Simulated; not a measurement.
## Lattice dynamics of ThH2 (I4/mmm)

How does ThH2 (I4/mmm) vibrate, and is this structure a minimum?

Program: an electronic-structure code. Level of theory: DFT PBEsol, scalar-relativistic, plane waves, PAW. Results are calculated unless marked as measured.

### Step 1. The structure

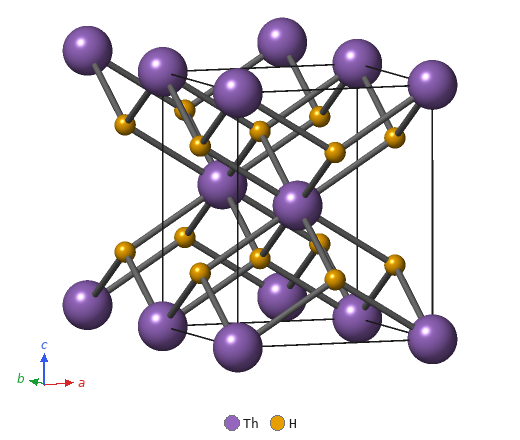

The cell as given, slightly off an axis (thorium purple, hydrogen orange). 1×2×1 cells are drawn. This picture shows the conventional cell, with its axes. Some periodic images of atoms are drawn too.

### Step 2. Bringing the structure to rest

The volume is held at the value of the starting cell, while the atoms and the shape relax as far as symmetry allows.

Input file input.yaml:

```yaml
crystal:
  lattice:
    - [-2.05, 2.05, 2.515]
    - [2.05, -2.05, 2.515]
    - [2.05, 2.05, -2.515]
  atoms:
    - { symbol: Th, position: [0.0, 0.0, 0.0] }
    - { symbol: H, position: [0.75, 0.25, 0.5] }
    - { symbol: H, position: [0.25, 0.75, 0.5] }
kpoints:
  mp_grid: { grid: [14, 14, 14] }
hamiltonian:
  xc: pbesol
scf:
  occupations: { method: gaussian, width: 0.1 }
output:
  forces: true
  stress: true
  eigenvalues: true
  write_density: true
  write_potential: true
  elf: true
  volumetric_format: npy
relax:
  adjacent_minimum: "off"
  f_tol: 0.005
  max_steps: 80
  cell: { stress_tol: 0.05, fix: [volume] }
```

Command:

```bash
$ dft run input.yaml --threads 4 --pin off --max-ram 16384MiB --backend cpu --events-out ev --progress --plain --runs-dir out
```

Numbers of over 12 decimals in the logs are rounded to 6 here.

The program printed:

```text
Engine: dft, x86_64-unknown-linux-gnu
Pseudopotentials: kind: paw
Pseudopotential: Th, paw, valence charge 12, recommended cutoff 420 eV (normal), Th.paw
Pseudopotential: H, paw, valence charge 1, recommended cutoff 420 eV (normal), H.paw
Functional definition: PBEsol
  exchange = pbesol_x
  correlation = pbesol_c
Crystal: 3 atoms, lattice volume = 42.277 Å³
Basis set: ecut = 420 eV, 845 PW (Γ), exchange–correlation on 54×54×54 points (8 copies of the dense FFT grid, shifted against one another)
Bands: 11, of which v1, the nominal top of the filled ones, is band 7 counted from 1 (6 counted from 0)
Symmetry: 16 space group operations
Space group: I4/mmm (ITA 139), of the structure as read, at distance tolerance 3.5e-5 Å
k-points: 244 of 2744
Non-local potential: Th, projectors of the file, l = 0: 3, l = 1: 2, l = 2: 2, l = 3: 3
Non-local potential: H, projectors of the file, l = 0: 2, l = 1: 1
PAW form: soft (Blöchl's): semilocal exchange-correlation on the pseudo side does not see the compensation charge
PAW frozen core: Th, regenerated for the run's functional, and the local potential with it (the file was generated under x = pbe(κ = 0.804, μ = 0.219515), c = pbe(β = 0.066725))
PAW one-centre angular grid: Th, 590 points (default); XC on 64 Gauss nodes
PAW one-centre angular grid: H, 110 points (default); XC on 64 Gauss nodes
Initial density: superposition of atomic densities (neutral atoms: chi_scale 0, normalization atom), corrected by the library's trained network
Initial wavefunctions: pseudopotential atomic-orbital guess
Functional: x = pbesol(κ = 0.804, μ = 0.123457), c = pbesol(β = 0.046)
SCF iter   1: F=—  HF=-13088.912315 eV  |F-HF|=—  |Δ(HF+E_count)|=         —  Δρ=7.19e-3  dr2=1.55e-2  ethr=1.77e-3  ⟨swp⟩=3.2  Hψ=11997  notcnv=0
preconditioner: auto → Kerker (q_TF=auto, 2.269 Å⁻¹)  [metal: Δε(μ)=0.007 eV  Ē_g=11.983 eV  σ=0.100 eV  W_gap=0.04  n_scr=12 (ndim 8)  ℏωp=19.8 eV  f_vac=0.000  D(μ)=1.17/eV (n_scr^D=12)]
SCF iter   2: F=—  HF=-13088.909005 eV  |F-HF|=—  |Δ(HF+E_count)|=   3.31e-3  Δρ=3.68e-3  dr2=4.37e-3  ethr=1.10e-4  ⟨swp⟩=1.3  Hψ=4789  notcnv=0
SCF iter   3: F=—  HF=-13088.907717 eV  |F-HF|=—  |Δ(HF+E_count)|=   1.29e-3  Δρ=3.69e-4  dr2=6.45e-5  ethr=3.12e-5  ⟨swp⟩=2.0  Hψ=3189  notcnv=0
SCF iter   4: F=—  HF=-13088.907710 eV  |F-HF|=—  |Δ(HF+E_count)|=   7.08e-6  Δρ=8.63e-5  dr2=3.28e-6  ethr=4.61e-7  ⟨swp⟩=2.6  Hψ=3995  notcnv=0
SCF iter   5: F=—  HF=-13088.907709 eV  |F-HF|=—  |Δ(HF+E_count)|=   3.98e-7  Δρ=1.76e-5  dr2=2.16e-7  ethr=2.34e-8  ⟨swp⟩=1.4  Hψ=3282  notcnv=0
SCF iter   6: F=-13088.907709 eV  HF=-13088.907709 eV  |F-HF|=8.29e-10  |Δ(HF+E_count)|=   4.28e-8  Δρ=4.51e-6  dr2=7.22e-9  ethr=7.14e-10  ⟨swp⟩=10.1  Hψ=20115  notcnv=0
SCF 1 converged in 6 iterations: F = -13088.907709 eV  dr2 = 7.22e-9
  greatest PAW one-centre occupation: 0.979 electrons in one spin orbital (limit 2), on the Th atom at site 0 (counted from 0), in its partial waves of l = 0
relax step   1: F+E_penalty+E_count = -13088.90770944 eV  Δ(F+E_penalty+E_count) = +0.000e0 eV  max|allowed force component| = 9.035e-20 eV/Å  Δτ_max = 0.0000 Å  P = -6.019 GPa  Ω = 42.277 Å³  fix = [volume]  reactions: volume -6.019 GPa  (6 SCF iters, dr2 threshold 1.00e-7 eV, accepted)
Initial density: handed on by an earlier stage of this run
Initial wavefunctions: pseudopotential atomic-orbital guess (no wavefunctions were taken with the density)
iter 1 solved again at ethr=1.76e-8 eV; its pass at ethr=3.10e-3 eV (dr2=2.46e-6 eV) is discarded
SCF iter   1: F=—  HF=-13088.907710 eV  |F-HF|=—  |Δ(HF+E_count)|=         —  Δρ=4.50e-6  dr2=7.20e-9  ethr=1.76e-8  ⟨swp⟩=3.8  Hψ=23007  notcnv=0
preconditioner: auto → Kerker (q_TF=auto, 2.269 Å⁻¹)  [metal: Δε(μ)=0.020 eV  Ē_g=12.011 eV  σ=0.100 eV  W_gap=0.11  n_scr=12 (ndim 8)  ℏωp=19.8 eV  f_vac=0.000  D(μ)=1.17/eV (n_scr^D=12)]
SCF iter   2: F=—  HF=-13088.907709 eV  |F-HF|=—  |Δ(HF+E_count)|=   5.56e-7  Δρ=2.94e-6  dr2=3.38e-9  ethr=5.14e-11  ⟨swp⟩=2.0  Hψ=4354  notcnv=0
SCF iter   3: F=—  HF=-13088.907709 eV  |F-HF|=—  |Δ(HF+E_count)|=  4.62e-10  Δρ=3.69e-7  dr2=6.13e-11  ethr=2.42e-11  ⟨swp⟩=2.1  Hψ=3173  notcnv=0
SCF iter   4: F=-13088.907709 eV  HF=-13088.907709 eV  |F-HF|=1.82e-12  |Δ(HF+E_count)|=  1.27e-11  Δρ=1.85e-7  dr2=1.29e-11  ethr=1.00e-12  ⟨swp⟩=6.2  Hψ=11911  notcnv=0
SCF 2 converged in 4 iterations: F = -13088.907709 eV  dr2 = 1.29e-11
relax step   2: F+E_penalty+E_count = -13088.90770944 eV  Δ(F+E_penalty+E_count) = -4.438e-10 eV  max|allowed force component| = 1.084e-19 eV/Å  Δτ_max = 0.0000 Å  P = -6.019 GPa  Ω = 42.277 Å³  fix = [volume]  reactions: volume -6.019 GPa  stress off target by 4.70e-2 GPa on what of the cell is left free  SCF on the basis re-selected at this cell (its energy is not comparable with the rows above)  (4 SCF iters)
basis re-selected at this cell: Δ(F+E_penalty+E_count) = -4.438e-10 eV, ΔP = -0.000 GPa vs the last step (what re-selecting the basis moved, of the pressure what is left beyond the Pulay correction that the steps carried, after the strain that the cell walked since its last selection, with what the two solves' SCF thresholds leave and, on support functions, any second-order correction that the steps lacked; it is no  [...]
SCF converged after 4 iterations
Free energy (F): -13088.907709 eV
Harris-Foulkes:  -13088.907709 eV  (|F-HF|=1.82e-12)
Internal energy: -13088.901846 eV  (E = F + TS)
E sigma→0 (E₀):  -13088.904778 eV
Entropy (-TS):   -0.005863 eV (-1.954 meV/atom)
Fermi energy:    12.349666 eV
--- Per-component energies (eV) ---
  E_band       = -37.636078
  E_kinetic    = 250.175493
  E_local      = -394.128965  (includes V_loc(G=0)·N_el)
  E_nonlocal   = 160.745483
  E_hartree    = 97.048746
  E_xc         = -403.759626
  E_vxc        = -200.925530  (∫ρ·V_xc dr)
  E_paw        = -11873.771677  (= ΣΔE_a)
  E_vpaw       = -47.597725  (= ΣTr[D̂ρ^β])
  E_aug_tail   = -0.002338  (compensation charges beyond the density's cutoff)
  E_ewald      = -925.346291
  E_core_change = 0.137329  (= ΣΔE_core)
  E_smearing   = -0.005863  (= −TS)
  E_closure    = -0.000000  (closes the sum)
  Σ components = -13088.907709   (vs F -13088.907709, Δ=0.00e0)
--- Forces (eV/Å), atoms counted from 1 ---
  atom   1  Th     0.00000000    -0.00000000    -0.00000000
  atom   2  H      0.00000000     0.00000000    -0.00000000
  atom   3  H     -0.00000000     0.00000000     0.00000000
  max |Σ_I F_I| component: 1.36e-20 eV/Å
--- Stress (GPa, compression-positive) ---
       -6.042968      -0.000000       0.000000
       -0.000000      -6.042968       0.000000
        0.000000       0.000000      -5.972513
  P = ⅓ Tr σ = -6.0195 GPa (-60.195 kbar)
--- Band table (eV; the first three rows and the last of 244) ---
  k-point 0: bands = [... 3 lower, -5.0711, 4.3030, 8.7125, 12.2496, 12.2496, 13.1702, 13.3660, 13.3660]
  k-point 1: bands = [... 3 lower, -5.0953, 4.4930, 8.5364, 12.3604, 12.4549, 13.0789, 13.1036, 13.5264]
  k-point 2: bands = [... 3 lower, -5.1622, 5.0274, 8.1282, 12.4737, 12.6618, 12.9231, 13.0222, 13.7607]
  k-point 243: bands = [... 3 lower, -5.7162, 5.7619, 9.5516, 9.6062, 13.5603, 13.5991, 13.5991, 14.4718]
--- Relaxed structure (1 steps of the walk, 1 accepted, 1 SCFs on fresh bases) ---
  F+E_penalty+E_count = -13088.90770944 eV   max|allowed force component| = 1.084e-19 eV/Å   (the final SCF, on the basis selected at the relaxed cell)
  cell:  # Å, volume = 42.2771 Å³
    - [-2.05, 2.05, 2.515]
    - [2.05, -2.05, 2.515]
    - [2.05, 2.05, -2.515]
  atoms:
    - { symbol: Th, position: [0.0, 0.0, 0.0] }
    - { symbol: H, position: [0.75, 0.250000, 0.5] }
    - { symbol: H, position: [0.250000, 0.75, 0.5] }
```

The job ended after 4.4 s (4 threads of Intel Xeon Platinum 8259CL at 2.50GHz (Skylake/Cascade Lake), shared host; peak memory 0.51 GiB; 15 s of CPU time).

Little changed from the start: no atom moved by 0.005 Å and no cell edge by 0.1 %.

Numbers from this step:

* pressure: -6.019 GPa
* volume per atom: 14.09 Å³
* gap on the k-mesh: 0 eV

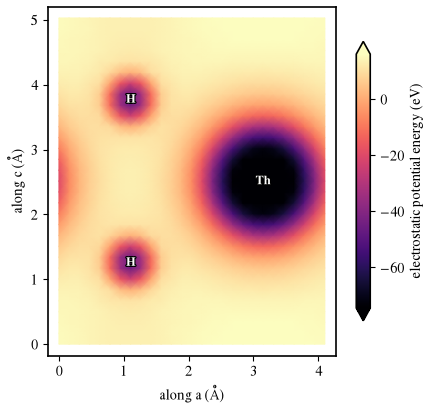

Electrostatic potential energy in the ac plane of the conventional cell at fractional y = 0.000, with atoms of Th and H within 0.2 Å of it. With pseudopotentials it is smooth inside the atoms' cores, unlike the true potential. The map starts off the cell's origin, so that atoms lie inside it.

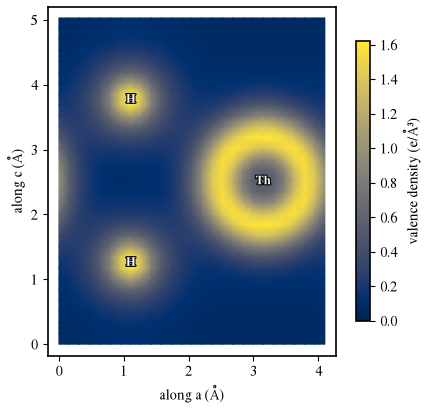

Valence density in the ac plane of the conventional cell at fractional y = 0.000, with atoms of Th and H within 0.2 Å of it. It is the smooth field of the valence electrons, not physical close to the nuclei. The map starts off the cell's origin, so that atoms lie inside it.

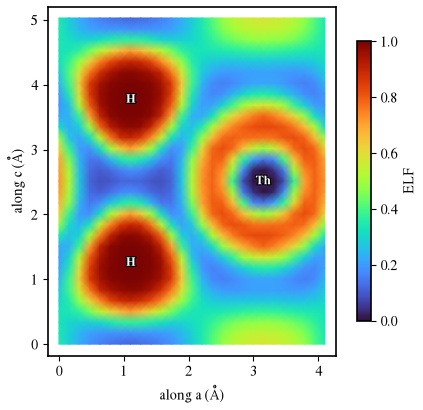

ELF in the ac plane of the conventional cell at fractional y = 0.000, with atoms of Th and H within 0.2 Å of it. It is the smooth field of the valence electrons, not physical close to the nuclei. The map starts off the cell's origin, so that atoms lie inside it.

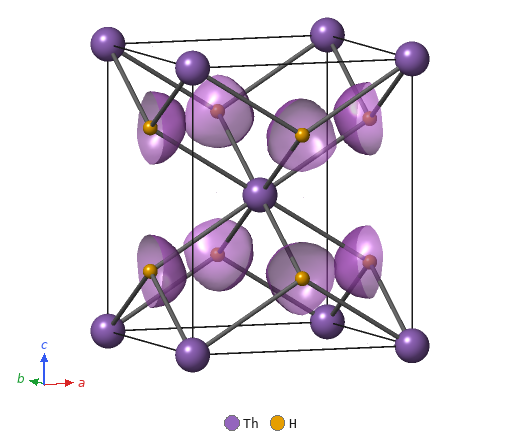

Surface of ELF = 0.85.

In this step the volume went from 14.09 to 14.09 Å³/atom.

### Step 3. Tight relaxation

At the same fixed volume the relaxation is repeated with tight tolerances, on the k mesh and occupations of the phonon run that follows.

input.yaml, the sections that differ from step 2:

```yaml
kpoints:
  mp_grid: { grid: [16, 16, 16] }
scf:
  occupations: { method: methfessel_paxton, width: 0.2 }
output:
  forces: true
  stress: true
  eigenvalues: true
relax:
  adjacent_minimum: "off"
  f_tol: 0.001
  max_steps: 60
  cell: { stress_tol: 0.01, fix: [volume] }
# crystal, hamiltonian: as in step 2
```

The program printed:

```text
[...]
Crystal: 3 atoms, lattice volume = 42.277 Å³
Basis set: ecut = 420 eV, 845 PW (Γ), exchange–correlation on 54×54×54 points (8 copies of the dense FFT grid, shifted against one another)
Bands: 11, of which v1, the nominal top of the filled ones, is band 7 counted from 1 (6 counted from 0)
Symmetry: 16 space group operations
[...]
k-points: 349 of 4096
[...]
k-point 348: bands = [... 3 lower, -5.7153, 5.7662, 9.5502, 9.6010, 13.5612, 13.5982, 13.5982, 14.4684]
--- Relaxed structure (3 steps of the walk, 3 accepted, 1 SCFs on fresh bases) ---
[...]
cell:  # Å, volume = 42.2771 Å³
    - [-2.048811, 2.048811, 2.517920]
    - [2.048811, -2.048811, 2.517920]
    - [2.048811, 2.048811, -2.517920]
  atoms:
    - { symbol: Th, position: [0, 0, 0] }
    - { symbol: H, position: [0.75, 0.25, 0.5] }
    - { symbol: H, position: [0.25, 0.75, 0.5] }
[key lines of the parts left out:]
SCF converged after 5 iterations
Free energy (F): -13088.904705 eV
Fermi energy:    12.355600 eV
P = ⅓ Tr σ = -6.0122 GPa (-60.122 kbar)
```

Wall time 11 s (4 threads); peak memory 0.56 GiB; 40 s of CPU time.

The steps of the relaxation:

| step | energy less that of the first step (eV) | largest force component (eV/Å) | pressure (GPa) | volume (Å³) |
| --- | --- | --- | --- | --- |
| 1 | 0.0000 | 0.0000 | -6.03 | 42.28 |
| 2 | 0.0000 | 0.0000 | -6.02 | 42.28 |
| 3 | 0.0000 | 0.0000 | -6.01 | 42.28 |
| 4* | 0.0000 | 0.0000 | -6.01 | 42.28 |

Relaxation steps marked * repeat the geometry before them on a plane-wave basis chosen anew for their cell, so energy and pressure can jump there.

The run keeps the 16 symmetry operations that it works with, so distortions that break them were not tested.

```
conventional cell, symmetrised  before  after  change
                         a (Å)   4.100  4.098  -0.1 %
                         b (Å)   4.100  4.098  -0.1 %
                         c (Å)   5.030  5.036  +0.1 %
              volume (Å³/atom)   14.09  14.09  -0.0 %
```

Final coordinates:

```xyz
3
Lattice="-2.0488 2.0488 2.5179 2.0488 -2.0488 2.5179 2.0488 2.0488 -2.5179" Properties=species:S:1:pos:R:3 pbc="T T T"
Th    0.0000    0.0000    0.0000
H     0.0000    2.0488    1.2590
H     2.0488    0.0000    1.2590
```

Numbers from this step:

* pressure: -6.012 GPa

The forces vanish by symmetry. The volume is held at 14.09 Å³/atom, so a pressure of -6.01 GPa remains at this level.

### Step 4. Modes at Γ

The zone centre comes first: it holds the modes that light can see, as far as symmetry allows. No field response is asked, since the mesh shows no gap.

input.yaml, the sections that differ from step 3:

```yaml
crystal:
  lattice:
    - [-2.0488109356, 2.0488109356, 2.5179200983]
    - [2.0488109356, -2.0488109356, 2.5179200983]
    - [2.0488109356, 2.0488109356, -2.5179200983]
  atoms:
    - { symbol: Th, position: [0.0, 0.0, 0.0] }
    - { symbol: H, position: [0.75, 0.25, 0.5] }
    - { symbol: H, position: [0.25, 0.75, 0.5] }
output:
  eigenvalues: true
phonons:
  method: dfpt
# kpoints, hamiltonian, scf: as in step 3
# relax: removed
```

The program printed:

```text
zone centre: on kpoints.mp_grid the ground state, and the responses unless they are solved on pairs of k-points, stand on 621 of the mesh's 4096 k-points, reduced under 4 symmetry operations, with k and −k counted as one. Each operation leaves every solved displacement unchanged or reverses it
[...]
Crystal: 3 atoms, lattice volume = 42.277 Å³
Basis set: ecut = 420 eV, 845 PW (Γ), exchange–correlation on 54×54×54 points (8 copies of the dense FFT grid, shifted against one another)
Bands: 11, of which v1, the nominal top of the filled ones, is band 7 counted from 1 (6 counted from 0)
Symmetry: 16 space group operations
k-points: 621 of 4096 (irreducible under 4 space group operations, time reversal used)
[...]
SCF iter   1: F=—  HF=-13088.909344 eV  |F-HF|=—  |Δ(HF+E_count)|=         —  Δρ=7.18e-3  dr2=1.54e-2  ethr=1.77e-3  ⟨swp⟩=4.9  Hψ=69358  notcnv=0
automatic band count: the SCF goes on with 15 bands, as 11 were too few: they end inside the smearing window of the response
[...]
SCF iter   2: F=—  HF=-13088.906018 eV  |F-HF|=—  |Δ(HF+E_count)|=   3.33e-3  S|Δr|=    0.00e0  Δρ=3.68e-3  dr2=4.38e-3  ethr=1.10e-4  ⟨swp⟩=1.0  Hψ=14286  notcnv=0
[...]
SCF iter   8: F=-13088.904705 eV  HF=-13088.904705 eV  |F-HF|=3.64e-12  |Δ(HF+E_count)|=  6.37e-11  S|Δr|=    0.00e0  Δρ=9.28e-8  dr2=2.87e-12  ethr=1.00e-12  ⟨swp⟩=9.7  Hψ=41714  notcnv=0
SCF 1 converged in 8 iterations: F = -13088.904705 eV  dr2 = 2.87e-12
[...]
DFPT response loops at Γ: preconditioner auto → Kerker (q_TF=auto, 2.269 Å⁻¹) (partly filled bands, converged f_vac=0.000); β = 1.00, the filter's whole step (`scf.mixing.beta` (0.50) is not read by the response loops under this deck's `scf.mixing.preconditioner`; to damp them name `kerker` or `kerker_dos`, under which they read `scf.mixing.beta`, and type it under 1.00, their step now; both keys bind the ground state too); Broyden in place of MSR1
SCF converged after 8 iterations
[...]
Free energy (F): -13088.904705 eV
[...]
Internal energy: -13088.904594 eV  (E = F + TS)
E sigma→0 (E₀):  -13088.904677 eV
Entropy (-TS):   -0.000111 eV (-0.037 meV/atom)
Fermi energy:    12.355600 eV
[...]
--- Band table (eV; the first three rows and the last of 621) ---
  k-point 0: bands = [... 3 lower, -5.0723, 4.3030, 8.7074, 12.2493, 12.2493, 13.1598, 13.3672, 13.3672, ... 4 higher]
  k-point 1: bands = [... 3 lower, -5.0910, 4.4492, 8.5699, 12.3344, 12.4094, 13.0857, 13.1641, 13.4952, ... 4 higher]
  k-point 2: bands = [... 3 lower, -5.1434, 4.8662, 8.2352, 12.5721, 12.6553, 12.7958, 13.0240, 13.7004, ... 4 higher]
  k-point 620: bands = [... 3 lower, -5.7153, 5.7662, 9.5502, 9.6010, 13.5612, 13.5982, 13.5982, 14.4684, ... 4 higher]
--- Phonons (Γ-DFPT): 4 representative perturbations + reference, on 621 of 4096 k-points (Σ response iterations 12) ---
  k mesh reduced under 4 symmetry operations, with k and −k counted as one. Each operation leaves every solved displacement unchanged or reverses it
  ASR residual: 5.452e-5 → 0.000e0 eV/Å²; symmetrization residual: 1.880e-6 eV/Å²
  ASR residual per site (eV/Å²): 5.45e-5 1.32e-5 1.32e-5
  Γ frequencies (cm⁻¹): 0.00 0.00 0.00 868.94 878.53 878.53 946.88 946.88 970.58
  non-analytic LO–TO correction: not included (Born effective charges unavailable; polar crystals: no LO–TO splitting at Γ)
```

It took 38 s on 4 threads; peak memory 1.5 GiB; 2.3 min of CPU time.

This step gave:

| Property | Result |
| --- | --- |
| sum-rule residual before enforcement | 5.45e-5 eV/Å² |
| point group | 4/mmm |
| highest optical mode at the zone centre (no LO-TO term) | 970.6 cm⁻¹ |
| lowest optical zone-centre mode | 868.9 cm⁻¹ |

Patterns of degenerate modes are one choice out of their space. Modes at Γ, with each element's share of the kinetic energy:

```
mode  frequency (cm⁻¹)  symmetry  Th %  H %
   1               0.0  acoustic    99    1
   2               0.0  acoustic    99    1
   3               0.0  acoustic    99    1
   4             868.9       A2u     1   99
   5             878.5        Eu     1   99
   6             878.5        Eu     1   99
   7             946.9        Eg     0  100
   8             946.9        Eg     0  100
   9             970.6       B1g     0  100
```

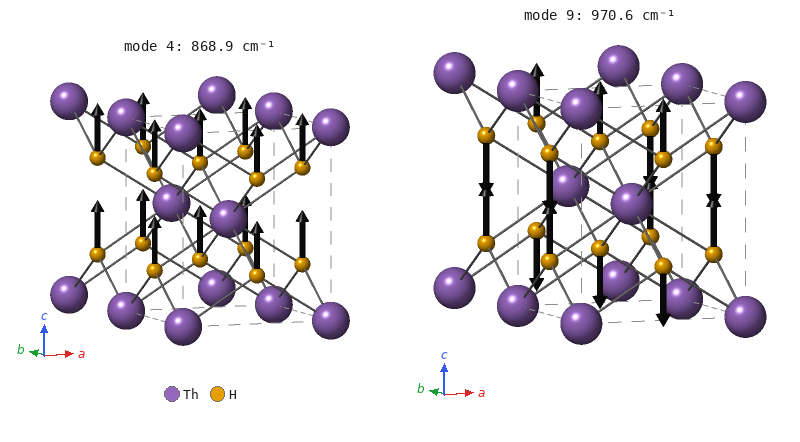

Displacement patterns of modes 4 and 9 at Γ; arrows are exaggerated. 1×2×1 conventional cells are drawn. Some periodic images of atoms are drawn too.

Before it was imposed, the acoustic sum rule was missed by 5.5e-5 eV/Å². Small misses are needed for a sound result but don't prove that mesh and cutoff are converged. The lowest optical mode is real, 869 cm⁻¹.

[end of part 1 of 2]

[Logs are printed without paths, hosts, clocks, repeated set-up lines and the standing remarks that a program may print on its own settings, such as how far it seeks lower states.]

[Hosts, paths, dates, database ids (printed as entryN), source tags and the programs' standing remarks are cut or masked in the printed files.]
